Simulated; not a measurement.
## Ca2CuO3: single-point calculation (part 1 of 3)

System: Ca2CuO3 (6 atoms in the cell).
Method: DFT PBE+U, spin-orbit coupling, plane waves, PAW, Ueff = 6 eV on Cu atom 3 d.

The structure derives from an entry of the Crystallography Open Database. It belongs to a series of runs on one base structure; here: natural orbitals of the symmetric run, filled by rank. Figures and captions count atoms from 1; the log counts them from 0 in places.

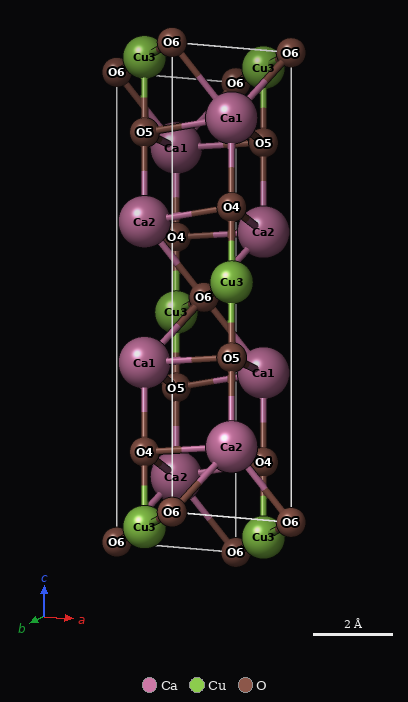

Figure 1. The structure (ball-and-stick view of the cell 2 times as large as that of the calculation, set on its symmetry axes, seen at an oblique angle; atoms are numbered from 1 in the order of the input). An atom can appear more than once, as a periodic image.

**Input**
```yaml
crystal:
  lattice:
    - [-1.6295, 1.8895, 6.11950002]
    - [1.6295, -1.8895, 6.11950002]
    - [1.6295, 1.8895, -6.11950002]
  atoms:
    - { symbol: Ca, position: [0.85, 0.35, 0.5] }
    - { symbol: Ca, position: [0.15, 0.65, 0.5] }
    - { symbol: Cu, position: [0.5, 0.0, 0.5], spin: 1.0, spin_axis: [0.707107, 0.707107, 0.0] }
    - { symbol: O, position: [0.66, 0.16, 0.5] }
    - { symbol: O, position: [0.34, 0.84, 0.5] }
    - { symbol: O, position: [0.0, 0.0, 0.0] }
basis:
  ecutwfc: 420
  ecutrho_ratio: 4
kpoints:
  mp_grid: { grid: [8, 8, 8] }
hamiltonian:
  xc: pbe
  hubbard:
    sites:
      - { site: 2, l: d, u_eff: 6.0, starting_ns: [{ occupation_matrix: s2 }] }
    occupation_matrices:
      s2:
        spinor_matrix:
          - [[0.62099, 0.0], [0.0, 0.00489], [0.0, -0.0114], [-0.20933, 0.0], [0.0, 0.0], [0.24679, -0.24679], [-0.00346, -0.00346], [0.00806, 0.00806], [0.14802, -0.14802], [0.0, 0.0]]
          - [[0.0, -0.00489], [0.96993, 0.0], [0.00016, 0.0], [0.0, -0.00293], [0.0, 0.0], [0.00346, 0.00346], [5.0e-05, -5.0e-05], [-0.00011, 0.00011], [0.00207, 0.00207], [0.0, 0.0]]
          - [[0.0, 0.0114], [0.00016, 0.0], [0.96963, 0.0], [0.0, 0.00684], [0.0, 0.0], [-0.00806, -0.00806], [-0.00011, 0.00011], [0.00026, -0.00026], [-0.00484, -0.00484], [0.0, 0.0]]
          - [[-0.20933, 0.0], [0.0, 0.00293], [0.0, -0.00684], [0.84445, 0.0], [0.0, 0.0], [0.14802, -0.14802], [-0.00207, -0.00207], [0.00484, 0.00484], [0.08877, -0.08877], [0.0, 0.0]]
          - [[0.0, 0.0], [0.0, 0.0], [0.0, 0.0], [0.0, 0.0], [0.97, 0.0], [0.0, 0.0], [0.0, 0.0], [0.0, 0.0], [0.0, 0.0], [0.0, 0.0]]
          - [[0.24679, 0.24679], [0.00346, -0.00346], [-0.00806, 0.00806], [0.14802, 0.14802], [0.0, 0.0], [0.62099, 0.0], [0.0, 0.00489], [0.0, -0.0114], [-0.20933, 0.0], [0.0, 0.0]]
          - [[-0.00346, 0.00346], [5.0e-05, 5.0e-05], [-0.00011, -0.00011], [-0.00207, 0.00207], [0.0, 0.0], [0.0, -0.00489], [0.96993, 0.0], [0.00016, 0.0], [0.0, -0.00293], [0.0, 0.0]]
          - [[0.00806, -0.00806], [-0.00011, -0.00011], [0.00026, 0.00026], [0.00484, -0.00484], [0.0, 0.0], [0.0, 0.0114], [0.00016, 0.0], [0.96963, 0.0], [0.0, 0.00684], [0.0, 0.0]]
          - [[0.14802, 0.14802], [0.00207, -0.00207], [-0.00484, 0.00484], [0.08877, 0.08877], [0.0, 0.0], [-0.20933, 0.0], [0.0, 0.00293], [0.0, -0.00684], [0.84445, 0.0], [0.0, 0.0]]
          - [[0.0, 0.0], [0.0, 0.0], [0.0, 0.0], [0.0, 0.0], [0.0, 0.0], [0.0, 0.0], [0.0, 0.0], [0.0, 0.0], [0.0, 0.0], [0.97, 0.0]]
    ns_hold: { iters: 10 }
scf:
  occupations: { method: gaussian, width: 0.05 }
  lower_state_search: "off"
  max_iter: 150
output:
  forces: true
  stress: true
  eigenvalues: true
  populations: true
  hubbard: { sites: [{ site: 2, l: d }] }
  write_density: true
  write_potential: true
  elf: true
  volumetric_format: npy
magnetization:
  noncollinear: true
  spin_orbit: true
```

Launched with:
```bash
dft run input.yaml --threads 8 --pin off --max-ram 12288MiB --backend cpu --events-out ev --progress --plain --runs-dir out
```

**What the program printed**
```
Warning: output.stress: scf.convergence.dr2_threshold = 1e-7 eV (the SCF's general default) is looser than the 6e-10 eV advised for a printed stress (1e-10 eV for each atom of the cell: 6). What an SCF threshold leaves in a stress goes as its square root, and in the free energy as the threshold itself, and one threshold admits the most on a small cell: of the crystals measured, under no hybrid functional and no lock of the moments, on runs that ended without the residual-converged pass, on stresses that held no estimate of that error, the worst erred by over 100 MPa in a component at 1e-7 eV an atom and by under 5 at 1e-10. Set scf.convergence.dr2_threshold to 6e-10 eV or tighter. The threshold is an SCF's pass mark: one that does not reach it within its budget of iterations ends unconverged, or closes short of it on a stop that the run arms, and scf.convergence.dr2_threshold's page says what that costs each kind of run
basis.fft_grid_basis auto: the FFT boxes are laid along the combinations [[1, -1, 0], [0, 1, 0], [0, 1, 1]] of the cell's own vectors, 4.990, 6.609 and 3.259 Å long. The dense box has 36×45×24 points. Along the cell's own vectors, as sized, it would have 45×45×45, 2.34 times as many. basis.fft_grid_basis: typed keeps the cell's own vectors: state it where this run's energies or levels are differenced outside the engine with another run's, or held beside a run that keeps those vectors. Those combinations have planes normal to reciprocal vector 3, as the cell's own vectors have. Each planar average written beside output.write_density, output.write_potential has a row for each plane of the box: 24. The volumetric files lie along those combinations, not along the cell's own vectors: a cube or XSF file states them, and fields.json those of NumPy files.
Ca: projections on atomic orbitals take those of the free atom [Ne] 3s2 3p6 4s2, of charge +0.00 (hamiltonian.pseudopotentials.projection_atoms); the dataset's partial waves leave at most 1.1e-10 of an orbital's norm unspanned inside its sphere
Cu: projections on atomic orbitals take those of the free atom [Ne] 3s2 3p6 3d10 4s1, of charge +0.00 (hamiltonian.pseudopotentials.projection_atoms); the dataset's partial waves leave at most 2.0e-9 of an orbital's norm unspanned inside its sphere
O: projections on atomic orbitals take those of the free atom [He] 2s2 2p4, of charge +0.00 (hamiltonian.pseudopotentials.projection_atoms); the dataset's partial waves leave at most 1.5e-11 of an orbital's norm unspanned inside its sphere
Engine: dft, aarch64-unknown-linux-gnu
Pseudopotentials: kind: paw_fr
Pseudopotential: Ca, paw_fr, valence charge 10, recommended cutoff 420 eV (normal), Ca.paw#standard-fr
Pseudopotential: Cu, paw_fr, valence charge 19, recommended cutoff 420 eV (normal), Cu.paw#standard-fr
Pseudopotential: O, paw_fr, valence charge 6, recommended cutoff 420 eV (normal), O.paw#standard-fr
Functional definition: PBE
  parameter kappa = 0.804
  parameter beta = 0.06672455060314922
  exchange = pbe_x(kappa = kappa, mu = beta*pi^2/3)
  correlation = pbe_c(beta = beta)
Crystal: 6 atoms, lattice volume = 75.366 Å³
Basis set: ecut = 420 eV, 1483 PW (Γ), FFT grids on a1−a2, a2, a2+a3, exchange–correlation on 72×90×48 points (8 copies of the dense FFT grid, shifted against one another)
Bands: 70, of which v1, the nominal top of the filled ones, is band 57 counted from 1 (56 counted from 0)
Symmetry: 2 space group operations + 2 with time reversal
Magnetic group: BNS 12.62 (UNI 69), of the structure as read, at distance tolerance 4.2e-5 Å
k-points: 150 of 512 (time reversal used)
Projection manifold: j_resolved (fully-relativistic pseudo-atomic orbitals)
Non-local potential: Ca, projectors of the file, l = 0: 3, l = 1: 4, l = 2: 4
Non-local potential: Cu, projectors of the file, l = 0: 3, l = 1: 4, l = 2: 6, l = 3: 2
Non-local potential: O, projectors of the file, l = 0: 2, l = 1: 4, l = 2: 2
PAW form: soft (Blöchl's): semilocal exchange-correlation on the pseudo side does not see the compensation charge
PAW one-centre angular grid: Ca, 110 points (default); XC on 64 Gauss nodes
PAW one-centre angular grid: Cu, 590 points (default); XC on 64 Gauss nodes
PAW one-centre angular grid: O, 110 points (default); XC on 64 Gauss nodes
Initial density: superposition of atomic densities (chi_scale 0.1, normalization cell, long waves kept (reshape's long-wave potential 0.05 eV rms))
Starting moments: Σ|m| = 1 μB on 1 of 6 sites
Initial wavefunctions: pseudopotential atomic-orbital guess
Functional: x = pbe(κ = 0.804, μ = 0.2195149727645171), c = pbe(β = 0.06672455060314922)
```

Time and hardware: the run behind this (6 atoms in its input) needed 2.6 min (wall time) on 8 threads of Arm Neoverse V2, with a peak memory of 2.4 GiB. The host was shared with other jobs. The program was a development build.
